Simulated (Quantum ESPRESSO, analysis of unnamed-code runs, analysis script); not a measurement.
**Where V_O puts its levels in Al2O3 (R-3c) (Quantum ESPRESSO)**

At which Fermi levels does V_O in Al2O3 (R-3c) change its charge? Model: a cell of 80 host atoms with 1 O taken out.

Main program and level: Quantum ESPRESSO 7.5; Quantum ESPRESSO plane-wave DFT, PBEsol, GBRV 1.5 PBEsol potentials.

## Step 1: The structure

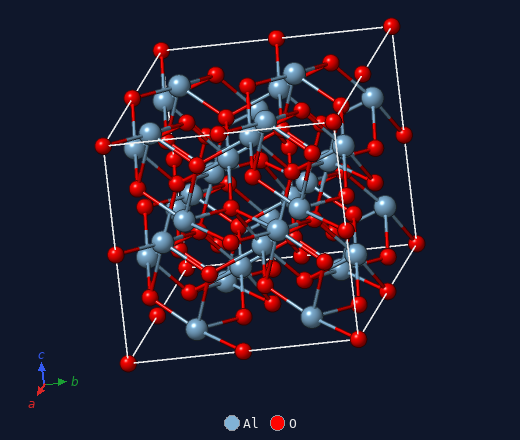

Start, viewed slightly off an axis; aluminium light blue, oxygen red. Bonds to atoms that aren't drawn are left out. Some periodic images of atoms are drawn too.

The cell holds 79 atoms: 32 Al and 47 O. Cell: a = 10.400 Å, b = 10.400 Å, c = 10.400 Å, α = 55.4°, β = 55.4°, γ = 55.4°. It derives from Al2O3 (space group R-3c). Nearest the centre at fractional (0.625, 0.278, 0.472): Al2 at 1.88 Å, Al41 at 1.88 Å, Al52 at 2.00 Å, Al53 at 2.00 Å, O79 at 2.56 Å, O16 at 2.56 Å, O57 at 2.65 Å, O18 at 2.65 Å.

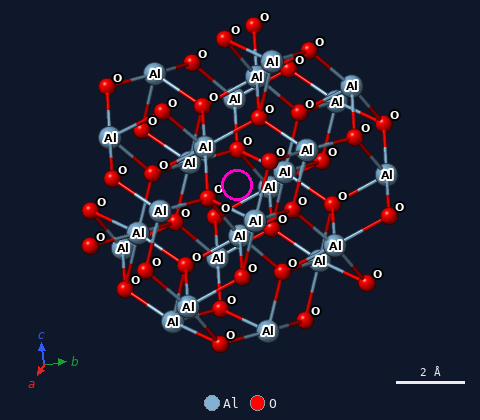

The atoms within 5 Å of the centre. A ring marks the centre wherever it is empty.

As a file:

```xyz
79
Lattice="4.8302 2.7887 8.7775 -4.8302 2.7887 8.7775 0.0000 -5.5774 8.7775" Properties=species:S:1:pos:R:3 pbc="T T T"
Al    0.0000    0.0000    8.5297
Al    0.0000    0.0000   11.2196
Al    0.0000    0.0000    1.9466
Al    0.0000    0.0000    4.6365
O     0.9393   -1.3944    5.4859
O     1.6772    0.1163    7.6803
O    -1.6772   -0.1163    5.4859
O     0.7379    1.5106    5.4859
O    -0.7379   -1.5106    7.6803
O    -0.9393    1.3944    7.6803
Al    0.0000   -2.7887   12.9185
Al    0.0000   -2.7887   15.6084
Al    0.0000   -2.7887    6.3354
Al    0.0000   -2.7887    9.0253
O     0.9393   -4.1831    9.8747
O     1.6772   -2.6724   12.0690
O    -1.6772   -2.9050    9.8747
O     0.7379   -1.2781    9.8747
O    -0.7379   -4.2993   12.0690
O    -0.9393   -1.3944   12.0690
Al   -2.4151    1.3944   12.9185
Al   -2.4151    1.3944   15.6084
Al   -2.4151    1.3944    6.3354
Al   -2.4151    1.3944    9.0253
O    -1.4758    0.0000    9.8747
O    -0.7379    1.5106   12.0690
O    -4.0923    1.2781    9.8747
O    -1.6772    2.9050    9.8747
O    -3.1530   -0.1163   12.0690
O    -3.3544    2.7887   12.0690
Al   -2.4151   -1.3944   17.3072
Al   -2.4151   -1.3944   19.9971
Al   -2.4151   -1.3944   10.7241
Al   -2.4151   -1.3944   13.4140
O    -1.4758   -2.7887   14.2634
O    -0.7379   -1.2781   16.4578
O    -4.0923   -1.5106   14.2634
O    -1.6772    0.1163   14.2634
O    -3.1530   -2.9050   16.4578
O    -3.3544    0.0000   16.4578
Al    2.4151    1.3944   12.9185
Al    2.4151    1.3944   15.6084
Al    2.4151    1.3944    6.3354
Al    2.4151    1.3944    9.0253
O     3.3544    0.0000    9.8747
O     4.0923    1.5106   12.0690
O     0.7379    1.2781    9.8747
O     3.1530    2.9050    9.8747
O     1.4758    2.7887   12.0690
Al    2.4151   -1.3944   17.3072
Al    2.4151   -1.3944   19.9971
Al    2.4151   -1.3944   10.7241
Al    2.4151   -1.3944   13.4140
O     3.3544   -2.7887   14.2634
O     4.0923   -1.2781   16.4578
O     0.7379   -1.5106   14.2634
O     3.1530    0.1163   14.2634
O     1.6772   -2.9050   16.4578
O     1.4758    0.0000   16.4578
Al    0.0000    2.7887   17.3072
Al    0.0000    2.7887   19.9971
Al    0.0000    2.7887   10.7241
Al    0.0000    2.7887   13.4140
O     0.9393    1.3944   14.2634
O     1.6772    2.9050   16.4578
O    -1.6772    2.6724   14.2634
O     0.7379    4.2993   14.2634
O    -0.7379    1.2781   16.4578
O    -0.9393    4.1831   16.4578
Al    0.0000    0.0000   21.6960
Al    0.0000    0.0000   24.3859
Al    0.0000    0.0000   15.1128
Al    0.0000    0.0000   17.8027
O     0.9393   -1.3944   18.6522
O     1.6772    0.1163   20.8465
O    -1.6772   -0.1163   18.6522
O     0.7379    1.5106   18.6522
O    -0.7379   -1.5106   20.8465
O    -0.9393    1.3944   20.8465
```

Screening for the image-charge correction: ε∞ = (3.30, 3.30, 3.26) along x, y and z, ε0 = (9.71, 9.71, 11.85) along x, y and z, from a response run on this crystal (DFPT, PBEsol, ph.x of Quantum ESPRESSO) at that run's own cell.

The relaxed host is scaled by +1.1 % along all axes; the dielectric constants are those of the unstrained host.

The cell's shortest repeat is 9.7 Å.

## Step 2: Quantum ESPRESSO: the charge states

Each charge needs its own total energy at its own relaxed structure. These runs start from structures relaxed at a lower cutoff in the same cell. A uniform background keeps charged cells neutral.

Method: Quantum ESPRESSO plane-wave DFT, PBEsol, GBRV 1.5 PBEsol potentials. One state in full; the table below says how the others differ.

Input file pw.in:

```
&CONTROL
  calculation = 'relax'
  prefix = 'pwscf'
  outdir = './tmp'
  pseudo_dir = './pseudo'
  tprnfor = .true.
  disk_io = 'low'
  nstep = 70
  forc_conv_thr = 0.00097
  etot_conv_thr = 0.0001
/
&SYSTEM
  ibrav = 0
  nat = 79
  ntyp = 2
  ecutwfc = 40
  ecutrho = 324
  nbnd = 192
  occupations = 'fixed'
  tot_charge = 2
  nosym = .true.
/
&ELECTRONS
  conv_thr = 8d-08
  electron_maxstep = 100
  mixing_beta = 0.5
/
&IONS
  ion_dynamics = 'bfgs'
/
ATOMIC_SPECIES
Al    26.9815 al_pbesol_v1.uspp.F.UPF
O     15.9990 o_pbesol_v1.2.uspp.F.UPF
CELL_PARAMETERS angstrom
   4.8301711536    2.7887006692    8.7774906166
  -4.8301711536    2.7887006692    8.7774906166
   0.0000000000   -5.5774013384    8.7774906166
ATOMIC_POSITIONS crystal
Al     0.3216545333    0.3206967461    0.3207654482
Al     0.3942935790    0.4477665117    0.4175637009
[... 13 atom lines left out ...]
O      0.4794432147    0.1294511849    0.7645857624
[... 1 atom line left out ...]
O      0.3794244871    0.2253776864    0.5263285259
[... 22 atom lines left out ...]
Al     0.8561897457    0.3320135039    0.3019095889
[... 3 atom lines left out ...]
O      0.7172271706    0.0368124461    0.3787942219
[... 1 atom line left out ...]
O      0.5269413117    0.3760233252    0.2286716697
[... 4 atom lines left out ...]
Al     0.5669104252    0.0551177394    0.5851297841
Al     0.6835127999    0.1644835830    0.6944922858
[... 2 atom lines left out ...]
O      0.5332116315    0.3708512765    0.7127780243
O      0.8709852146    0.2233078529    0.5242366825
[... 6 atom lines left out ...]
O      0.7236499084    0.5210684180    0.3735072497
[... 14 atom lines left out ...]
O      0.7710370976    0.9850501568    0.6201148384
K_POINTS crystal
1
0.25 0.25 0.25 1.0
```

Input file pp_potential.in:

```
&INPUTPP
  prefix = 'pwscf'
  outdir = './tmp'
  filplot = 'potential.dat'
  plot_num = 11
/
&PLOT
  nfile = 1
  filepp(1) = 'potential.dat'
  iflag = 3
  output_format = 6
  fileout = 'potential.cube'
/
```

Run with:

```sh
> OMP_NUM_THREADS=1 mpirun -n 4 pw.x -in pw.in > pw.out
> OMP_NUM_THREADS=1 mpirun -n 4 pp.x -in pp_potential.in > pp_potential.out
```

What it wrote:

```text
[shortened: banners, details of potentials and solvers, and blank lines are left out]
     one sub-group per band group will be used
     scalapack distributed-memory algorithm (size of sub-group:  2*  2 procs)
     bravais-lattice index     =            0
     lattice parameter (alat)  =      19.6524  a.u.
     unit-cell volume          =    4787.2118 (a.u.)^3
     number of atoms/cell      =           79
     number of atomic types    =            2
     number of electrons       =       376.00
     number of Kohn-Sham states=          192
     kinetic-energy cutoff     =      40.0000  Ry
     charge density cutoff     =     324.0000  Ry
     scf convergence threshold =      8.0E-08
     mixing beta               =       0.5000
     number of iterations used =            8  plain     mixing
     energy convergence thresh.=      1.0E-04
     force convergence thresh. =      9.7E-04
     Exchange-correlation= SLA  PW   PSX  PSC
                           (   1   4  10   8   0   0   0)
     nstep                     =           70
     crystal axes: (cart. coord. in units of alat)
               a(1) = (   0.464457   0.268155   0.844022 )
               a(2) = (  -0.464457   0.268155   0.844022 )
               a(3) = (   0.000000  -0.536309   0.844022 )
     PseudoPot. # 1 for Al read from file:
     al_pbesol_v1.uspp.F.UPF
     Pseudo is Ultrasoft + core correction, Zval =  3.0
[...]
PseudoPot. # 2 for O  read from file:
     o_pbesol_v1.2.uspp.F.UPF
     Pseudo is Ultrasoft + core correction, Zval =  6.0
[...]
atomic species   valence    mass     pseudopotential
     Al                3.00    26.98150     Al( 1.00)
[...]
k = 0.0000 0.0000 0.2962 ( 20499 PWs)   bands (ev):
   -11.8317 -11.3527 -11.0208 -10.9501 -10.8704 -10.8529 -10.8024 -10.7906
[...]
highest occupied, lowest unoccupied level (ev):     6.9140   10.6651
!    total energy              =   -1740.09478689 Ry
     estimated scf accuracy    <          7.9E-09 Ry
[...]
convergence has been achieved in  10 iterations
     Forces acting on atoms (cartesian axes, Ry/au):
     atom    1 type  1   force =    -0.00010384    0.00005512    0.00010861
[...]
Total force =     0.007243     Total SCF correction =     0.000107
[...]
number of scf cycles    =   1
     number of bfgs steps    =   0
     energy             new  =   -1740.0947868852 Ry
     new trust radius        =       0.0015949085 bohr
[...]
ATOMIC_POSITIONS (crystal)
Al               0.3216527712        0.3207063600        0.3207641442
[...]
Self-consistent Calculation
[...]
k = 0.0000 0.0000 0.2962 ( 20499 PWs)   bands (ev):
   -11.8320 -11.3528 -11.0210 -10.9502 -10.8707 -10.8534 -10.8024 -10.7912
[...]
highest occupied, lowest unoccupied level (ev):     6.9130   10.6642
!    total energy              =   -1740.09486274 Ry
[...]
convergence has been achieved in   6 iterations
     Forces acting on atoms (cartesian axes, Ry/au):
     atom    1 type  1   force =     0.00009670    0.00002984    0.00018125
[...]
Total force =     0.003630     Total SCF correction =     0.000012
[...]
bfgs converged in   3 scf cycles and   2 bfgs steps
[...]
End of BFGS Geometry Optimization
     Final energy             =   -1740.0948627416 Ry
[...]
ATOMIC_POSITIONS (crystal)
Al               0.3216619400        0.3207098588        0.3207673827
[...]
JOB DONE.
```

It took 3.1 min on 4 MPI ranks of Arm Neoverse V1, shared host; peak memory 2.1 GiB.

The runs, on 4 MPI ranks of Arm Neoverse V1, shared host:

| charge | moment held (μB) | k-points | occupations | outcome | force calls | largest force component (eV/Å) | time |
| --- | --- | --- | --- | --- | --- | --- | --- |
| +2 | no spin | one point at (¼, ¼, ¼) | fixed | converged | 3 | 0.021 | 3.1 min |
| 0 | no spin | one point at (¼, ¼, ¼) | fixed | converged | 2 | 0.016 | 2 min |
| +1 | 1 | one point at (¼, ¼, ¼) | fixed | converged | 2 | 0.022 | 4.9 min |

## Step 3: Corrections and levels

A charged cell interacts with its periodic copies and the background. The energy of a point charge, screened by the host's static dielectric constant, removes the leading part. The potential at far atoms (Gaussian weight of 0.7 Å), less the host's and less the model's, gives a shift, which enters times the charge.

The host is the defect-free supercell at the same k-points; band edges come from the unit cell, dense mesh. Chemical potentials: Al (fcc) and O (O2 molecule), in the same program.

Quantum ESPRESSO, by state, in eV:

| charge | moment (μB) | energy over the host, electrons at the valence top | point-charge term | shift at far sites | its spread | correction |
| --- | --- | --- | --- | --- | --- | --- |
| +2 | 0 | 437.507 | 0.899 | -0.212 | 0.087 | 0.475 |
| 0 | 0 | 443.296 | 0.000 | -0.110 | 0.012 | 0.000 |
| +1 | 1 | 440.392 | 0.225 | -0.162 | 0.039 | 0.062 |

Potentials at atomic sites for charge +2, some of the atoms:

| atom | distance from the model charge, at the starting site (Å) | potential less the host's (eV) | point-charge model (eV) |
| --- | --- | --- | --- |
| Al2 | 2.188 | -0.554 | -0.393 |
| O79 | 2.453 | -0.063 | -0.249 |
| O64 | 2.705 | -0.147 | -0.211 |
| O46 | 2.908 | -0.117 | -0.099 |
| Al63 | 3.623 | -0.039 | 0.035 |
| O7 | 3.951 | -0.587 | 0.073 |
| Al32 | 4.254 | -0.122 | 0.109 |
| Al13 | 4.389 | -0.003 | 0.108 |
| O8 | 4.570 | -0.124 | 0.122 |
| O27 | 4.650 | 0.007 | 0.144 |
| O19 | 4.806 | 0.034 | 0.113 |
| O17 | 4.888 | -0.048 | 0.138 |
| O69 | 5.114 | -0.044 | 0.149 |
| Al73 | 5.187 | -0.057 | 0.140 |
| Al24 | 5.354 | -0.042 | 0.180 |
| O75 | 5.462 | -0.189 | 0.149 |

Levels between the charges obtained, the lowest state of each, in eV from the valence top:

| level | corrected | uncorrected |
| --- | --- | --- |
| (+2/+1) | 2.473 | 2.885 |
| (+1/0) | 2.841 | 2.904 |

Limit set by the element alone; other compounds of these elements are not counted. Chemical potentials from the elements' reference states: Al 0.00 eV, O -5.16 eV. Formation energy by charge state (Al-rich; gap 5.61 eV):

| charge | at valence top (eV) | at conduction bottom (eV) | correction included (eV) |
| --- | --- | --- | --- |
| +2 | -3.63 | 7.60 | 0.47 |
| +1 | -1.15 | 4.46 | 0.06 |
| 0 | 1.69 | 1.69 | 0.00 |

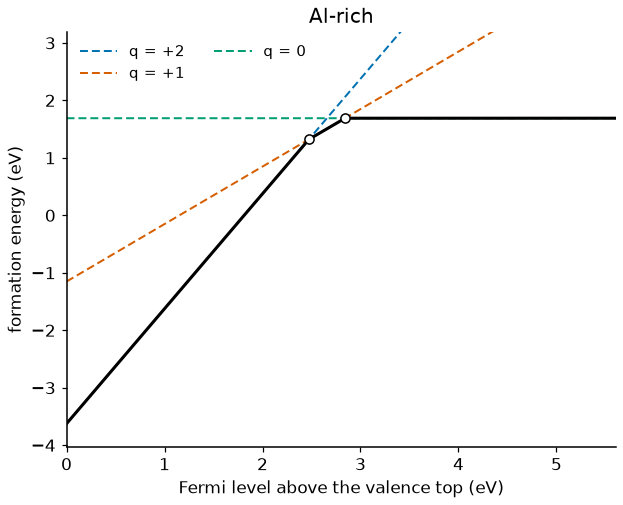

Formation energy against Fermi level; the thick line follows the lowest charge state and circles mark the transition levels.

Limit set by the element alone; other compounds of these elements are not counted. Chemical potentials from the elements' reference states: O 0.00 eV, Al -7.74 eV. Formation energy by charge state (O-rich; gap 5.61 eV):

| charge | at valence top (eV) | at conduction bottom (eV) | correction included (eV) |
| --- | --- | --- | --- |
| +2 | 1.53 | 12.75 | 0.47 |
| +1 | 4.01 | 9.62 | 0.06 |
| 0 | 6.85 | 6.85 | 0.00 |

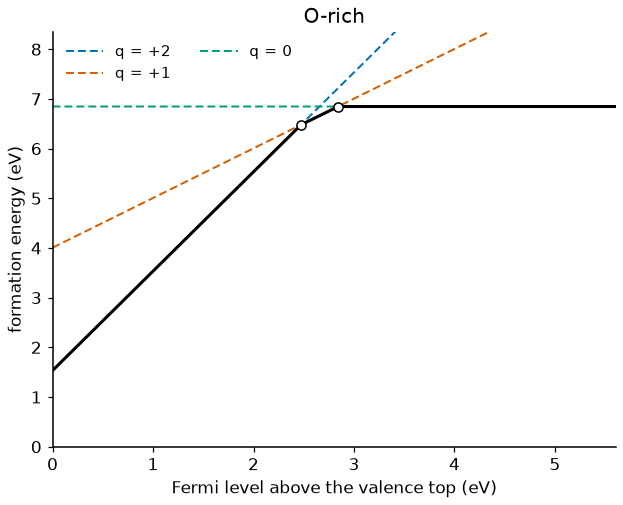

Formation energy against Fermi level; the thick line follows the lowest charge state and circles mark the transition levels.

## Step 4: Outcome

```json
{"gap of the host": "5.61 eV", "level (plus 2/plus 1)": "2.47 eV above the valence top", "level (plus 1/0)": "2.84 eV above the valence top", "formation energy at charge plus 2, Fermi level at the valence top, the exchanged atoms from their elements": "1.53 eV", "formation energy at charge plus 1, Fermi level at the valence top, the exchanged atoms from their elements": "4.01 eV", "formation energy at charge 0, Fermi level at the valence top, the exchanged atoms from their elements": "6.85 eV"}
```

**Reading.** With Quantum ESPRESSO, V_O has (+2/+1) at 2.47 and (+1/0) at 2.84 eV above the valence top, in a gap of 5.61 eV (charges 0 to +2 were run). The largest correction, 0.475 eV at charge +2, is 0.899 eV from the point charge and -0.424 eV from the shift. The cell is strained by 1.05 % along each axis, and the dielectric constants are those of the unstrained crystal. The potential shift scatters over the far sites; times the charge that is up to 0.17 eV, a measure of how far the corrections hold. Under Al-rich conditions the lowest formation energy of the charges run is negative for Fermi levels from 0.00 to 1.81 eV. The elemental reference is the O2 molecule, taken at 0 K, with no correction of the binding and no zero-point energy. What this leaves open: one k-point off the zone centre stands for the whole zone; PBEsol makes the gap too small and tends to spread out bound carriers.

[Logs are printed without paths, hosts, clocks, repeated set-up lines and the standing remarks that a program may print on its own settings, such as how far it seeks lower states.]

[Hosts, paths, dates, database ids (printed as entryN), source tags and the programs' standing remarks are cut or masked in the printed files.]

[Where a table of states has a column of steps, it counts the stored structures, which are thinned; the runs took as many ionic steps or more.]

[For some hosts the program warned that the k-mesh of the response run may be too coarse for force constants and the static dielectric constant; such warnings are not shown here.]
